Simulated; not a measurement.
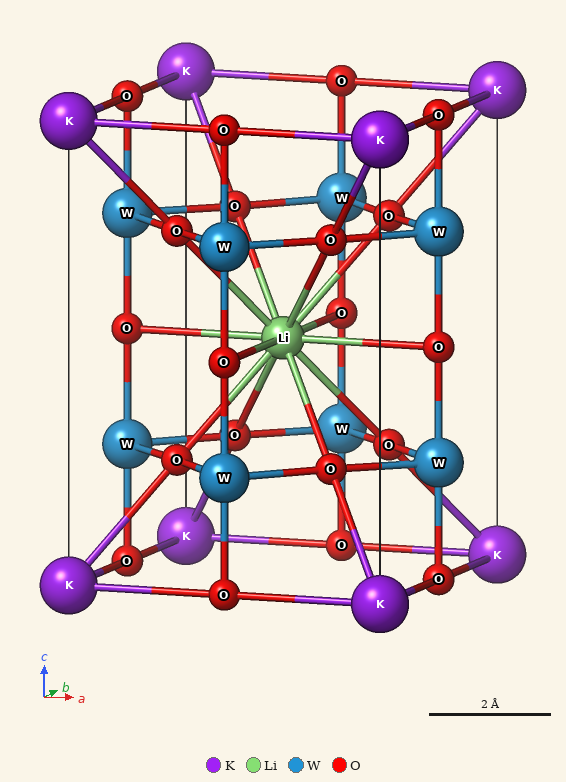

*The input geometry (ball-and-stick view of the cell of the calculation, seen slightly off an axis). An atom can appear more than once, as a periodic image.*

**Field-gradient calculation, with input and output: KLiW₄O₁₂**

System: KLiW₄O₁₂ (P4/mmm, 18 atoms in the cell).
Method: DFT, PBE, plane waves, PAW, no spin polarisation.

The structure derives from a Materials Project entry.

### Log
```
Warning: basis.ecutwfc = 250.34475346308957 eV is below the records' recommended 420 eV, and the density's cutoff is lower with it unless basis.ecutrho_ratio is high enough to keep the records' density cutoff: compare with a run at a higher cutoff
W: output.efg is read without spin–orbit coupling, which moves field gradients at and beside such atoms by some per cent and up to a factor of two; PAW files take it under magnetization.noncollinear and magnetization.spin_orbit
Engine: dft, x86_64-unknown-linux-gnu
Pseudopotentials: kind: paw
Pseudopotential: K, paw, valence charge 9, recommended cutoff 420 eV (normal), K.paw
Pseudopotential: Li, paw, valence charge 3, recommended cutoff 420 eV (normal), Li.paw
Pseudopotential: W, paw, valence charge 14, recommended cutoff 420 eV (normal), W.paw
Pseudopotential: O, paw, valence charge 6, recommended cutoff 420 eV (normal), O.paw
Functional definition: PBE
  parameter kappa = 0.804
  parameter beta = 0.06672455060314922
  exchange = pbe_x(kappa = kappa, mu = beta*pi^2/3)
  correlation = pbe_c(beta = beta)
Crystal: 18 atoms, lattice volume = 240.559 Å³
Basis set: ecut = 250.34475346308957 eV, 2173 PW (Γ), exchange–correlation on 60×60×90 points (8 copies of the dense FFT grid, shifted against one another)
Bands: 88, of which v1, the nominal top of the filled ones, is band 70 counted from 1 (69 counted from 0)
Symmetry: 16 space group operations
Space group: P4/mmm (ITA 123), of the structure as read, at distance tolerance 6.2e-5 Å
k-points: 18 of 100
Non-local potential: K, projectors of the file, l = 0: 3, l = 1: 2, l = 2: 2
Non-local potential: Li, projectors of the file, l = 0: 3, l = 1: 2, l = 2: 1
Non-local potential: W, projectors of the file, l = 0: 3, l = 1: 2, l = 2: 2, l = 3: 1
Non-local potential: O, projectors of the file, l = 0: 2, l = 1: 2, l = 2: 1
PAW form: soft (Blöchl's): semilocal exchange-correlation on the pseudo side does not see the compensation charge
PAW one-centre angular grid: K, 110 points (default); XC on 64 Gauss nodes
PAW one-centre angular grid: Li, 110 points (default); XC on 64 Gauss nodes
PAW one-centre angular grid: W, 590 points (default); XC on 64 Gauss nodes
PAW one-centre angular grid: O, 110 points (default); XC on 64 Gauss nodes
Initial density: superposition of atomic densities (neutral atoms: chi_scale 0, normalization atom), corrected by the library's trained network
Initial wavefunctions: pseudopotential atomic-orbital guess
Functional: x = pbe(κ = 0.804, μ = 0.2195149727645171), c = pbe(β = 0.06672455060314922)
SCF iter   1: F=—  HF=-50077.618235 eV  |F-HF|=—  |Δ(HF+E_count)|=         —  Δρ=5.72e-2  dr2=3.23e0  ethr=1.77e-3  ⟨swp⟩=5.4  Hψ=6258  notcnv=0  defer=92
preconditioner: auto → LDOS  [metal: Δε(μ)=0.127 eV  Ē_g=11.503 eV  σ=0.050 eV  W_gap=0.48  n_scr=58 (ndim 8)  ℏωp=24.4 eV  f_vac=0.134  D(μ)=4.25/eV (n_scr^D=20)  β→1.0]
SCF iter   2: F=—  HF=-50078.077515 eV  |F-HF|=—  |Δ(HF+E_count)|=   4.59e-1  Δρ=4.96e-2  dr2=4.49e0  ethr=1.77e-3  ⟨swp⟩=2.3  Hψ=2970  notcnv=0  defer=138
SCF iter   3: F=—  HF=-50076.947118 eV  |F-HF|=—  |Δ(HF+E_count)|=    1.13e0  Δρ=6.09e-3  dr2=5.19e-2  ethr=1.77e-3  ⟨swp⟩=2.0  Hψ=2794  notcnv=0  defer=134
SCF iter   4: F=—  HF=-50076.944584 eV  |F-HF|=—  |Δ(HF+E_count)|=   2.53e-3  Δρ=2.48e-3  dr2=1.16e-2  ethr=3.71e-5  ⟨swp⟩=2.1  Hψ=2630  notcnv=0  defer=131
SCF iter   5: F=—  HF=-50076.942697 eV  |F-HF|=—  |Δ(HF+E_count)|=   1.89e-3  Δρ=4.67e-4  dr2=3.75e-4  ethr=8.26e-6  ⟨swp⟩=2.0  Hψ=2077  notcnv=0  defer=131
SCF iter   6: F=—  HF=-50076.942661 eV  |F-HF|=—  |Δ(HF+E_count)|=   3.59e-5  Δρ=5.90e-5  dr2=5.50e-6  ethr=2.68e-7  ⟨swp⟩=2.0  Hψ=2313  notcnv=0  defer=131
SCF iter   7: F=—  HF=-50076.942961 eV  |F-HF|=—  |Δ(HF+E_count)|=   3.01e-4  Δρ=5.32e-5  dr2=3.38e-6  ethr=3.93e-9  ⟨swp⟩=3.1  Hψ=3415  notcnv=0  defer=131
SCF iter   8: F=—  HF=-50076.942961 eV  |F-HF|=—  |Δ(HF+E_count)|=   2.17e-7  Δρ=3.24e-5  dr2=9.15e-7  ethr=2.42e-9  ⟨swp⟩=2.0  Hψ=1629  notcnv=0  defer=131
SCF iter   9: F=—  HF=-50076.942961 eV  |F-HF|=—  |Δ(HF+E_count)|=   9.13e-8  Δρ=1.41e-5  dr2=1.51e-7  ethr=6.53e-10  ⟨swp⟩=2.0  Hψ=2604  notcnv=0  defer=131
SCF iter  10: F=-50076.942961 eV  HF=-50076.942961 eV  |F-HF|=3.67e-9  |Δ(HF+E_count)|=   1.81e-9  Δρ=4.25e-6  dr2=1.52e-8  ethr=7.14e-11  ⟨swp⟩=11.3  Hψ=5958  notcnv=0
SCF 1 converged in 10 iterations: F = -50076.942961 eV  dr2 = 1.52e-8
  greatest PAW one-centre occupation: 1.002 electrons in one spin orbital (limit 2), on the W atom at site 3 (counted from 0), in its partial waves of l = 1
```

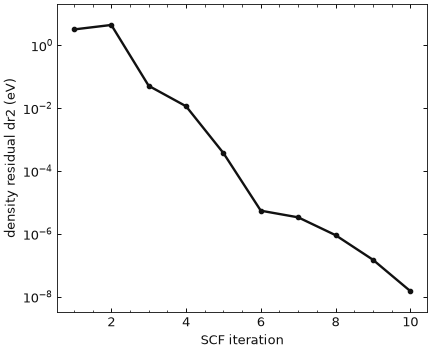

*Convergence of the self-consistent field: density residual dr2 against the SCF iteration.*

The residual falls almost steadily, with no more than small rises.

```
SCF converged after 10 iterations
Free energy (F): -50076.942961 eV
Harris-Foulkes:  -50076.942961 eV  (|F-HF|=3.67e-9)
Internal energy: -50076.906898 eV  (E = F + TS)
E sigma→0 (E₀):  -50076.924930 eV
Entropy (-TS):   -0.036063 eV (-2.004 meV/atom)
Fermi energy:    8.418497 eV
--- Per-component energies (eV) ---
  E_band       = -1426.691656
  E_kinetic    = 4229.964748
  E_local      = -10703.559135  (includes V_loc(G=0)·N_el)
  E_nonlocal   = 457.706666
  E_hartree    = 3898.397823
  E_xc         = -2112.193056
  E_vxc        = -2280.038015  (∫ρ·V_xc dr)
  E_paw        = -36910.950581  (= ΣΔE_a)
  E_vpaw       = -927.715351  (= ΣTr[D̂ρ^β])
  E_aug_tail   = 0.152447  (compensation charges beyond the density's cutoff)
  E_ewald      = -8936.425810
  E_smearing   = -0.036063  (= −TS)
  E_closure    = -0.000000  (closes the sum)
  Σ components = -50076.942961   (vs F -50076.942961, Δ=0.00e0)
--- Forces (eV/Å), atoms counted from 1 ---
  atom   1  K      0.00000000     0.00000000     0.00000000
  atom   2  Li     0.00000000     0.00000000     0.00000000
  atom   3  W      0.00000000     0.00000000    -0.15281024
  atom   4  W      0.00000000     0.00000000     0.15281024
  atom   5  W     -0.00000000     0.00000000     0.15281024
  atom   6  W     -0.00000000     0.00000000    -0.15281024
  atom   7  O     -0.08166565    -0.08166565    -0.07512576
  atom   8  O     -0.08166565    -0.08166565     0.07512576
  atom   9  O      0.08166565     0.08166565     0.07512576
  atom  10  O      0.08166565     0.08166565    -0.07512576
  atom  11  O      0.08166565    -0.08166565     0.07512576
  atom  12  O      0.08166565    -0.08166565    -0.07512576
  atom  13  O     -0.08166565     0.08166565     0.07512576
  atom  14  O     -0.08166565     0.08166565    -0.07512576
  atom  15  O      0.00000000    -0.00000000     0.00000000
  atom  16  O      0.00000000    -0.00000000     0.00000000
  atom  17  O      0.00000000     0.00000000     0.00000000
  atom  18  O     -0.00000000     0.00000000     0.00000000
  max |Σ_I F_I| component: 4.16e-17 eV/Å
--- Stress (GPa, compression-positive) ---
       -8.591240       0.000000       0.000000
        0.000000      -8.591240       0.000000
        0.000000       0.000000      -9.178203
  P = ⅓ Tr σ = -8.7869 GPa (-87.869 kbar)
--- PAW observables at the nuclei: V_zz in 10²¹ V/m², potentials from the cell's mean, atoms counted from 1 ---
  atom   1  K  V_zz =    +0.257266   η = 0.0000   by run symmetry: allowed   C_q = +0.3751 MHz
            electrostatic potential = -2069.340699 V   contact ρ = 34767.026309 e/Å³
  atom   2  Li V_zz =    -0.010391   η = 0.0000   by run symmetry: allowed   C_q = +0.0101 MHz
            electrostatic potential = -169.178860 V   contact ρ = 94.087672 e/Å³
  atom   3  W  V_zz =    -1.698121   η = 0.0904   by run symmetry: allowed
            electrostatic potential = -14799.326822 V   contact ρ = 8822071.734874 e/Å³
  atom   4  W  V_zz =    -1.698121   η = 0.0904   by run symmetry: allowed
            electrostatic potential = -14799.326822 V   contact ρ = 8822071.734874 e/Å³
  atom   5  W  V_zz =    -1.698121   η = 0.0904   by run symmetry: allowed
            electrostatic potential = -14799.326822 V   contact ρ = 8822071.734874 e/Å³
  atom   6  W  V_zz =    -1.698121   η = 0.0904   by run symmetry: allowed
            electrostatic potential = -14799.326822 V   contact ρ = 8822071.734874 e/Å³
  atom   7  O  V_zz =    +3.130218   η = 0.5231   by run symmetry: allowed   C_q = -1.9361 MHz
            electrostatic potential = -620.854045 V   contact ρ = 2158.024369 e/Å³
  atom   8  O  V_zz =    +3.130218   η = 0.5231   by run symmetry: allowed   C_q = -1.9361 MHz
            electrostatic potential = -620.854045 V   contact ρ = 2158.024369 e/Å³
  atom   9  O  V_zz =    +3.130218   η = 0.5231   by run symmetry: allowed   C_q = -1.9361 MHz
            electrostatic potential = -620.854045 V   contact ρ = 2158.024369 e/Å³
  atom  10  O  V_zz =    +3.130218   η = 0.5231   by run symmetry: allowed   C_q = -1.9361 MHz
            electrostatic potential = -620.854045 V   contact ρ = 2158.024369 e/Å³
  atom  11  O  V_zz =    +3.130218   η = 0.5231   by run symmetry: allowed   C_q = -1.9361 MHz
            electrostatic potential = -620.854045 V   contact ρ = 2158.024369 e/Å³
  atom  12  O  V_zz =    +3.130218   η = 0.5231   by run symmetry: allowed   C_q = -1.9361 MHz
            electrostatic potential = -620.854045 V   contact ρ = 2158.024369 e/Å³
  atom  13  O  V_zz =    +3.130218   η = 0.5231   by run symmetry: allowed   C_q = -1.9361 MHz
            electrostatic potential = -620.854045 V   contact ρ = 2158.024369 e/Å³
  atom  14  O  V_zz =    +3.130218   η = 0.5231   by run symmetry: allowed   C_q = -1.9361 MHz
            electrostatic potential = -620.854045 V   contact ρ = 2158.024369 e/Å³
  atom  15  O  V_zz =    +3.112945   η = 0.5954   by run symmetry: allowed   C_q = -1.9254 MHz
            electrostatic potential = -620.841547 V   contact ρ = 2158.039799 e/Å³
  atom  16  O  V_zz =    +3.303757   η = 0.3679   by run symmetry: allowed   C_q = -2.0434 MHz
            electrostatic potential = -620.882650 V   contact ρ = 2157.940952 e/Å³
  atom  17  O  V_zz =    +3.112945   η = 0.5954   by run symmetry: allowed   C_q = -1.9254 MHz
            electrostatic potential = -620.841547 V   contact ρ = 2158.039799 e/Å³
  atom  18  O  V_zz =    +3.303757   η = 0.3679   by run symmetry: allowed   C_q = -2.0434 MHz
            electrostatic potential = -620.882650 V   contact ρ = 2157.940952 e/Å³
--- Band table (eV; the first three rows and the last of 18) ---
  k-point 0: bands = ["-67.8665", "-67.8662", "-67.8656", "-67.8656", "-38.7975", "-32.0054", "-31.9834", "-31.9742", "-31.9742", "-31.9688", "-31.9688", "-31.9306", "-31.9066", "-31.9066", "-31.8999", "-31.8846", "-31.8846", "-20.5997", "-11.6818", "-11.4416", "-11.1454", "-10.9078", "-10.9048", "-10.8958", "-10.0331", "-10.0297", "-10.0297", "-9.9879", "-9.9872", "-9.9872", "-4.2243", "-4.2243", "-4.1747", "0.1967", "0.2073", "0.2370", "0.2397", "0.3282", "0.5500", "1.6738", "1.9066", "1.9066", "1.9303", "3.4324", "3.4324", "3.4695", "3.4695", "3.8145", "3.8789", "3.8789", "3.9845", "3.9845", "4.2678", "4.3883", "4.8867", "4.8867", "5.0731", "5.6095", "5.6218", "5.6218", "5.6667", "5.6844", "5.6844", "5.6953", "5.6953", "6.4990", "6.4990", "6.5046", "6.5508", "7.5709", "7.5709", "7.5778", "7.6242", "10.5736", "10.5736", "10.5869", "10.5869", "11.7279", "11.8221", "11.8330", "11.8330", "11.8482", "11.8551", "11.8653", "12.5821", "13.0249", "14.0416", "15.0461"]
  k-point 1: bands = ["-67.8661", "-67.8659", "-67.8659", "-67.8651", "-38.7959", "-31.9786", "-31.9688", "-31.9688", "-31.9607", "-31.9607", "-31.9540", "-31.9281", "-31.9242", "-31.9011", "-31.9011", "-31.8897", "-31.8897", "-20.5993", "-11.6229", "-11.4535", "-10.9973", "-10.9027", "-10.8936", "-10.8269", "-10.2014", "-10.1770", "-10.0200", "-10.0200", "-9.9879", "-9.9879", "-4.2226", "-4.2226", "-4.1742", "0.2280", "0.2453", "0.3598", "0.3844", "0.7634", "0.9579", "1.7074", "1.9344", "2.0563", "2.0563", "3.0666", "3.0666", "3.2213", "3.5219", "3.5219", "3.6537", "3.8277", "3.8277", "4.1132", "4.1132", "4.3700", "5.1810", "5.1810", "5.2515", "5.2631", "5.3516", "5.3516", "5.4875", "5.6598", "5.6598", "5.7165", "5.7165", "6.4304", "6.4304", "6.5271", "6.5604", "7.5841", "7.6181", "8.1893", "8.1893", "10.2258", "10.2258", "10.7252", "10.7252", "11.6456", "11.6456", "11.7810", "11.8298", "11.8551", "11.8577", "12.4791", "12.9196", "13.7926", "13.9104", "15.0233"]
  k-point 2: bands = ["-67.8658", "-67.8658", "-67.8653", "-67.8652", "-38.7950", "-31.9564", "-31.9564", "-31.9551", "-31.9551", "-31.9536", "-31.9532", "-31.9505", "-31.9498", "-31.8893", "-31.8893", "-31.8887", "-31.8887", "-20.5990", "-11.5447", "-11.4840", "-10.8972", "-10.8952", "-10.6503", "-10.5960", "-10.5733", "-10.5228", "-10.0074", "-10.0074", "-10.0014", "-10.0014", "-4.2206", "-4.2206", "-4.1768", "0.2542", "0.2696", "0.3864", "0.3923", "1.7358", "1.8960", "1.9167", "2.0563", "2.1291", "2.2555", "2.2771", "2.2771", "2.6725", "2.6725", "3.5970", "3.5970", "3.8522", "3.8522", "4.5317", "4.5317", "4.5633", "4.5633", "4.6587", "4.7425", "5.3601", "5.3789", "5.6354", "5.6354", "5.6730", "5.6730", "6.0445", "6.0445", "6.0562", "6.0562", "6.6102", "6.6260", "7.6073", "7.6165", "9.2837", "9.2837", "9.2999", "9.2999", "11.0543", "11.0543", "11.1086", "11.1086", "11.7994", "11.8200", "11.8595", "11.8598", "12.9858", "13.3136", "14.0128", "14.4276", "15.6778"]
  k-point 17: bands = ["-67.8662", "-67.8662", "-67.8661", "-67.8661", "-38.7978", "-31.9782", "-31.9780", "-31.9657", "-31.9655", "-31.9556", "-31.9535", "-31.9521", "-31.9513", "-31.9082", "-31.9073", "-31.8977", "-31.8973", "-20.5964", "-11.2408", "-11.2353", "-11.1405", "-11.1390", "-10.6028", "-10.5879", "-10.5497", "-10.5370", "-10.1525", "-10.1353", "-10.0360", "-10.0085", "-4.1487", "-4.0905", "-4.0899", "0.2740", "0.2828", "0.5858", "0.6007", "1.9924", "2.0030", "2.0490", "2.1191", "2.1644", "2.3613", "2.4715", "2.4735", "3.1723", "3.1993", "3.3416", "3.5452", "3.5732", "3.6362", "3.8596", "3.9447", "4.1688", "4.2056", "4.6996", "4.7088", "4.8050", "4.8371", "4.9415", "5.1054", "5.1689", "5.2015", "5.3568", "5.4208", "5.8686", "5.9376", "6.1164", "6.1696", "9.2932", "9.3230", "9.4327", "9.4489", "10.3695", "10.3785", "10.6734", "10.6868", "10.8433", "10.8493", "11.0730", "11.0857", "12.7454", "12.8006", "13.3336", "13.3956", "14.5894", "15.1106", "15.4378"]
--- Löwdin populations: 18 sites ---
  site symbol       q [e]
     0      K      8.2166
     1     Li      2.2317
     2      W     12.2617
     3      W     12.2617
     4      W     12.2617
     5      W     12.2617
     6      O      6.6627
     7      O      6.6627
     8      O      6.6627
     9      O      6.6627
    10      O      6.6627
    11      O      6.6627
    12      O      6.6627
    13      O      6.6627
    14      O      6.6498
    15      O      6.6799
    16      O      6.6498
    17      O      6.6799
  spilling = 0.003883 (of n_electrons = 140.000000)
```

### File populations.tsv
```
# site	symbol	l	j	q
# orbitals = lowdin
# n_electrons = 140.000000
# spilling = 0.003883
0	K	0_3S	-	1.990475
0	K	0_4S	-	0.243549
0	K	1_3P	-	5.982608
1	Li	0_1S	-	1.991773
1	Li	0_2S	-	0.239958
2	W	0_5S	-	1.966394
2	W	0_6S	-	0.455685
2	W	1_5P	-	5.985217
2	W	2_5D	-	3.854448
3	W	0_5S	-	1.966394
3	W	0_6S	-	0.455685
3	W	1_5P	-	5.985217
3	W	2_5D	-	3.854448
4	W	0_5S	-	1.966394
4	W	0_6S	-	0.455685
4	W	1_5P	-	5.985217
4	W	2_5D	-	3.854448
5	W	0_5S	-	1.966394
5	W	0_6S	-	0.455685
5	W	1_5P	-	5.985217
5	W	2_5D	-	3.854448
6	O	0_2S	-	1.759713
6	O	1_2P	-	4.902973
7	O	0_2S	-	1.759713
7	O	1_2P	-	4.902973
8	O	0_2S	-	1.759713
8	O	1_2P	-	4.902973
9	O	0_2S	-	1.759713
9	O	1_2P	-	4.902973
10	O	0_2S	-	1.759713
10	O	1_2P	-	4.902973
11	O	0_2S	-	1.759713
11	O	1_2P	-	4.902973
12	O	0_2S	-	1.759713
12	O	1_2P	-	4.902973
13	O	0_2S	-	1.759713
13	O	1_2P	-	4.902973
14	O	0_2S	-	1.757230
14	O	1_2P	-	4.892594
15	O	0_2S	-	1.761956
15	O	1_2P	-	4.917977
16	O	0_2S	-	1.757230
16	O	1_2P	-	4.892594
17	O	0_2S	-	1.761956
17	O	1_2P	-	4.917977
```

The run was set up as follows.

### The input
```yaml
crystal:
  lattice:
    - [5.54038725, 0.0, 0.0]
    - [0.0, 5.54038725, 0.0]
    - [0.0, 0.0, 7.83684217]
  atoms:
    - { symbol: K, position: [0.0, 0.0, 0.0] }
    - { symbol: Li, position: [0.5, 0.5, 0.5] }
    - { symbol: W, position: [0.0, 0.5, 0.7486318] }
    - { symbol: W, position: [0.0, 0.5, 0.2513682] }
    - { symbol: W, position: [0.5, 0.0, 0.2513682] }
    - { symbol: W, position: [0.5, 0.0, 0.7486318] }
    - { symbol: O, position: [0.25252124, 0.25252124, 0.25353441] }
    - { symbol: O, position: [0.25252124, 0.25252124, 0.74646559] }
    - { symbol: O, position: [0.74747876, 0.74747876, 0.74646559] }
    - { symbol: O, position: [0.74747876, 0.74747876, 0.25353441] }
    - { symbol: O, position: [0.74747876, 0.25252124, 0.74646559] }
    - { symbol: O, position: [0.74747876, 0.25252124, 0.25353441] }
    - { symbol: O, position: [0.25252124, 0.74747876, 0.74646559] }
    - { symbol: O, position: [0.25252124, 0.74747876, 0.25353441] }
    - { symbol: O, position: [0.0, 0.5, 0.5] }
    - { symbol: O, position: [0.0, 0.5, 0.0] }
    - { symbol: O, position: [0.5, 0.0, 0.5] }
    - { symbol: O, position: [0.5, 0.0, 0.0] }
kpoints:
  mp_grid: { grid: [5, 5, 4] }
scf:
  occupations: { method: fermi_dirac, width: 0.05 }
hamiltonian:
  xc: pbe
  pseudopotentials: { kind: paw }
output:
  forces: true
  stress: true
  populations: true
  efg:
    quadrupole_moments_barn: { K: 0.0603, Li: -0.0401, O: -0.02558 }
    contact_densities: true
basis:
  ecutwfc: "18.4 Ry"
```

Launch command:
```bash
dft run input.yaml --threads 2 --pin off --max-ram 5120MiB --backend cpu --events-out ev --progress --plain --runs-dir out
```

### Key numbers

| quantity | value |
| --- | --- |
| outcome | converged |
| space group (tolerance 0.01 Å) | P4/mmm (123) |
| electrons treated | 140 |
| free energy | −50076.9430 eV |
| Fermi energy | 8.418 eV |
| pressure | −8.79 GPa |
| field gradient V_zz (10²¹ V/m²) | K 0.26, Li −0.0104, W −1.70, W −1.70, W −1.70, W −1.70, O 3.13, O 3.13 (the first 8 of 18 sites) |
| largest force (length of the vector) | 0.153 eV/Å |
| hardware | 2 threads of Intel Xeon @ 2.50GHz (Skylake/Cascade Lake), 189 GiB of memory available, shared host |
| wall time | 22 s (CPU time 40 s) |
| peak memory | 0.64 GiB |

Settings chosen away from the usual ones: kpoints.mp_grid.grid = [5, 5, 4], basis.ecutwfc = "18.4 Ry". These settings are looser than, or depart from, a standard set-up, so the numbers are not reference values for this system. The program warns: the cutoff is below the recommended one; the field gradients leave out spin–orbit coupling. Spin–orbit coupling is left out, which matters for W.
